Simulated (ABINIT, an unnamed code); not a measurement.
**BAs (F-43m): one start, several treatments of the self-energy**

How much does the gap of BAs (F-43m) depend on the approximation to the self-energy?

Calculated with ABINIT 10.8.3; PBE and many-body steps on it, plane waves.

**What was measured.**

- Gap 2.02 eV: indirect gap from square root of absorption coefficient, average of three samples; transmission and reflection spectroscopy; 300 K; bulk crystal (CVT-grown platelets about 10 um thick) (“Optical properties of cubic boron arsenide”, 2019, arxiv:1911.04914).

- Gap 4.12 eV: direct gap from square of absorption coefficient, average of two samples; spectroscopic ellipsometry; 300 K; bulk crystal (CVT-grown opaque bulk crystals) (“Optical properties of cubic boron arsenide”, 2019, arxiv:1911.04914).

- Gap 1.82 eV: indirect gap from Tauc plot of optical absorption; UV-visible absorption, indirect Tauc plot; 300 K; bulk crystal (three thin as-grown single crystals with the same absorption edge) (“Photoluminescence mapping and time-domain thermo-photoluminescence for rapid imaging and measurement of thermal conductivity of boron arsenide”, 2019, arxiv:1910.07149).

Report form: the programs' logs are mostly left out.

## (1) Starting point

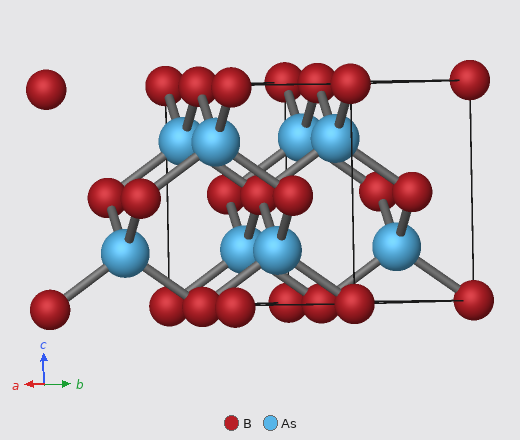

The cell as given, slightly off an axis (boron red, arsenic blue). 2×1×1 cells are drawn. This picture shows the conventional cell, with its axes. Bonds to atoms that aren't drawn are left out. Some periodic images of atoms are drawn too.

The cell and positions come from the Crystallography Open Database and are kept as given unless a step says otherwise.

## (2) Empty states on the mesh, 6×6×6 mesh, 516 bands

This step: ABINIT 10.8.3; DFT, PBE, plane waves, norm-conserving pseudopotentials.

The sums over transitions need many empty states on a uniform mesh; this step solves for them.

Contents of run.abi:

```
acell 3*1.0 Angstrom
rprim 
  -0.000000000000 2.388500000000 2.388500000000
  2.388500000000 -0.000000000000 2.388500000000
  2.388500000000 2.388500000000 -0.000000000000
ntypat 2
znucl 5 33
natom 2
typat 1 2
xred 
  0.000000000000 0.000000000000 0.000000000000
  0.250000000000 0.250000000000 0.250000000000
pp_dirpath "pseudos"
pseudos "B.upf, As.upf"
ecut 44
ngkpt 6 6 6
nshiftk 1
shiftk 0 0 0
kptopt 1
chksymbreak 0
irdden 1
istwfk *1
nband 516
prtvol 0
optdriver 6
gwr_task "HDIAGO"
paral_kgb 0
occopt 1
indata_prefix "in"
outdata_prefix "out"
tmpdata_prefix "tmp"
```

Started as:

```bash
$ OMP_NUM_THREADS=1 mpirun -n 4 abinit run.abi > log
```

Elapsed: 65 s, on 4 MPI ranks of Intel Xeon Platinum 8375C at 2.90GHz (Ice Lake), shared host; peak memory 1.8 GiB; 4.3 min of CPU time.

This step gave:

```
gap                                                           : 1.293 eV
k of the valence top                                          : 0, 0, 0
k of the conduction bottom                                    : 0.3333, 0.3333, 0
least direct gap                                              : 3.289 eV
k points computed                                             : 16
lowest point of the top converged band, above the valence top : 374.9317 eV
```

On this mesh the gap is 1.293 eV.

The density comes from a self-consistent run that is not shown.

## (3) Screening, 6×6×6 mesh, 214 bands, screening to 283 eV

The RPA dielectric matrix is built and inverted for each q.

This step: RPA screening on PBE, plane waves, norm-conserving pseudopotentials.

run.abi: that of step 2 with these lines changed.

```diff
@@ -20,10 +20,11 @@
 chksymbreak 0
-irdden 1
 istwfk *1
-nband 516
-prtvol 0
-optdriver 6
-gwr_task "HDIAGO"
-paral_kgb 0
 occopt 1
+irdwfk 1
+optdriver 3
+nband 214
+ecuteps 10.4
+inclvkb 2
+awtr 1
+symchi 1
 indata_prefix "in"
```

It took 8.4 min on 4 MPI ranks; peak memory 1.9 GiB.

Numbers from this step:

| Quantity | Value |
| --- | --- |
| ε∞ with local fields, on this mesh, along the program's q direction | 10.51 |
| the same without local fields | 11.52 |
| plasma frequency | 36.27 eV |
| plane waves in the screening matrix | 283 |

Local fields lower ε∞ by 9 %.

## (4) G0W0, Godby-Needs plasmon pole

The self-energy is evaluated for the states that the input lists, and the levels follow from it, in one-shot runs by the linearised quasiparticle equation.

This step: G0W0 on PBE, plane waves, norm-conserving pseudopotentials.

run.abi: that of step 3 with these lines changed.

```diff
@@ -23,8 +23,17 @@
 irdwfk 1
-optdriver 3
+optdriver 4
 nband 214
+gwcalctyp 0
+ecutsigx 44
+symsigma 1
+nkptgw 2
+kptgw 
+  0.0000000000 0.0000000000 0.0000000000
+  0.3333333333 0.3333333333 0.0000000000
+bdgw 
+  11 16
+  12 15
 ecuteps 10.4
-inclvkb 2
-awtr 1
-symchi 1
+irdscr 1
+ppmodel 1
 indata_prefix "in"
```

It took 64 s on 4 MPI ranks; peak memory 1.8 GiB.

This step gave:

```
G0W0 gap on the points computed              : 1.932 eV
starting gap on the mesh                     : 1.293 eV
k of the valence top                         : 0, 0, 0
k of the conduction bottom                   : 0.3333, 0.3333, 0
Z at the valence top                         : 0.807
Z at the conduction bottom                   : 0.817
least direct G0W0 gap on the computed points : 4.159 eV
```

The gap on the mesh goes from 1.29 eV to 1.93 eV, a correction of +0.64 eV.

## (5) G0W0, Hybertsen-Louie plasmon pole

run.abi: that of step 4 with these lines changed.

```diff
@@ -37,3 +37,3 @@
 irdscr 1
-ppmodel 1
+ppmodel 2
 indata_prefix "in"
```

The job ended after 63 s (4 MPI ranks; peak memory 1.8 GiB; 4.2 min of CPU time).

Numbers from this step:

```
G0W0 gap on the points computed              : 2.150 eV
starting gap on the mesh                     : 1.293 eV
k of the valence top                         : 0, 0, 0
k of the conduction bottom                   : 0.3333, 0.3333, 0
Z at the valence top                         : 0.87
Z at the conduction bottom                   : 0.875
least direct G0W0 gap on the computed points : 4.373 eV
```

Against G0W0 in ABINIT (6×6×6 mesh, 214 bands, screening to 283 eV, Godby-Needs plasmon pole), the gap moves by +0.218 eV.

## (6) G0W0, von der Linden-Horsch plasmon pole

run.abi: that of step 5 with these lines changed.

```diff
@@ -37,3 +37,3 @@
 irdscr 1
-ppmodel 2
+ppmodel 3
 indata_prefix "in"
```

The job ended after 30 s (4 MPI ranks; peak memory 1.7 GiB; 2 min of CPU time).

This step gave:

| Property | Result |
| --- | --- |
| G0W0 gap on the points computed | 2.059 eV |
| starting gap on the mesh | 1.293 eV |
| k of the valence top | 0, 0, 0 |
| k of the conduction bottom | 0.3333, 0.3333, 0 |
| least direct G0W0 gap on the computed points | 4.325 eV |

Against G0W0 in ABINIT (6×6×6 mesh, 214 bands, screening to 283 eV, Godby-Needs plasmon pole), the gap moves by +0.127 eV.

## (7) One-shot Hartree-Fock

This step: one-shot Hartree-Fock on PBE, plane waves, norm-conserving pseudopotentials.

run.abi: that of step 6 with these lines changed.

```diff
@@ -24,4 +24,4 @@
 optdriver 4
-nband 214
-gwcalctyp 0
+nband 17
+gwcalctyp 5
 ecutsigx 44
@@ -35,5 +35,4 @@
   12 15
-ecuteps 10.4
-irdscr 1
-ppmodel 3
+ixc_sigma 40
+fftgw 31
 indata_prefix "in"
```

Wall time 4.8 s (4 MPI ranks); peak memory 0.79 GiB; 18 s of CPU time.

This step gave:

```yaml
quasiparticle_gap_on_the_points_computed: 6.741 eV
starting_gap_on_the_mesh: 1.293 eV
k_of_the_valence_top: 0, 0, 0
k_of_the_conduction_bottom: 0.3333, 0.3333, 0
least_direct_quasiparticle_gap_on_the_computed_points: 9.328 eV
```

Against G0W0 in ABINIT (6×6×6 mesh, 214 bands, screening to 283 eV, Godby-Needs plasmon pole), the gap moves by +4.809 eV.

## (8) Side by side

Times are wall times on 4 MPI ranks of Intel Xeon Platinum 8375C at 2.90GHz (Ice Lake), shared host, good to a factor of about two. A run's time includes the screening step that it read.

```csv
run,mesh,bands,screening cutoff (eV),DFT gap (eV),gap on the mesh (eV),direct (eV),ε∞ used,time
"G0W0, Godby-Needs plasmon pole",6×6×6,214,283,1.293,1.932,4.159,10.51,9.5 min
"G0W0, Hybertsen-Louie plasmon pole",6×6×6,214,283,1.293,2.150,4.373,10.51,9.5 min
"G0W0, von der Linden-Horsch plasmon pole",6×6×6,214,283,1.293,2.059,4.325,10.51,8.9 min
one-shot Hartree-Fock,6×6×6,-,-,1.293,6.741,9.328,-,4.8 s
```

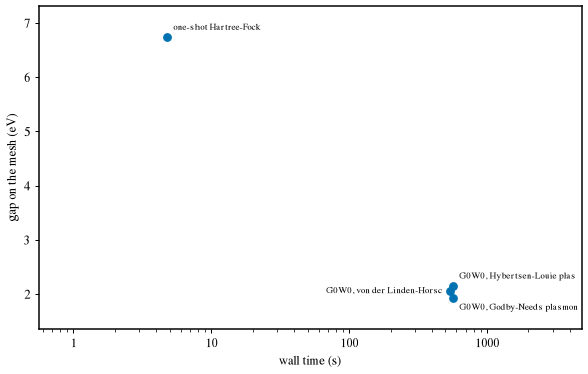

Result against wall time.

## (9) Results

```json
{
 "G0W0, Godby-Needs plasmon pole": "1.932 eV",
 "G0W0, Hybertsen-Louie plasmon pole": "2.150 eV",
 "G0W0, von der Linden-Horsch plasmon pole": "2.059 eV",
 "one-shot Hartree-Fock": "6.741 eV",
 "known limits": "not at the basis limit; no spin-orbit coupling"
}
```

In words: G0W0, Hybertsen-Louie plasmon pole: +0.218 eV against G0W0, Godby-Needs plasmon pole. G0W0, von der Linden-Horsch plasmon pole: +0.127 eV against G0W0, Godby-Needs plasmon pole. One-shot Hartree-Fock: +4.809 eV against G0W0, Godby-Needs plasmon pole. Bare exchange alone opens the gap to 6.74 eV; against G0W0, correlation takes back 4.81 eV. Against experiment, by G0W0, Godby-Needs plasmon pole: the gap of 1.93 eV lies −0.09 eV from the measured 2.02 eV (indirect, 300 K, 2019); the direct gap of 4.16 eV lies +0.04 eV from the measured 4.12 eV (direct, 300 K, 2019); the gap of 1.93 eV lies +0.11 eV from the measured 1.82 eV (indirect, 300 K, 2019). An exciton line or allowed optical edge lies below the quasiparticle gap by the binding energy; a forbidden edge can push the onset above it. These are gaps on the mesh, at modest bands and cutoff. The calculation has static nuclei and no excitons; a measured gap holds zero-point and thermal motion, which mostly lowers it. Bands and cutoff are finite, so the gap is not at the basis limit. The miss can reach some tenths of an eV and take either sign; the mesh is an error of its own. In the G0W0 runs levels were corrected at 2 k points alone, so a gap called «on the mesh» is the least over those, and an edge elsewhere would be missed. A denser mesh or path gives a starting gap of 1.21 eV: the GW mesh misses a band edge, so its gaps are not the fundamental one. The many-body steps are scalar-relativistic: spin-orbit coupling is not in them.

[Paths, hosts, dates, memory and timing lines, banners, echoed tables and standing remarks are left out of the program output.]

[Logs are printed without paths, hosts, clocks, repeated set-up lines and the standing remarks that a program may print on its own settings, such as how far it seeks lower states.]

[Runs of the session that timed out or met a known fault of the program may be left out.]

[Hosts, paths, dates, database ids (printed as entryN), source tags and the programs' standing remarks are cut or masked in the printed files.]

[G0W0 gaps are taken among the corrected bands and points alone; a level outside them can change the order at an edge.]

[Where the unnamed code stands beside ABINIT at settings called matched, ABINIT's density can come from a denser mesh and the files from another edition; pairs whose starting gaps differed by over 0.03 eV were left out, so agreement reads better than it is.]
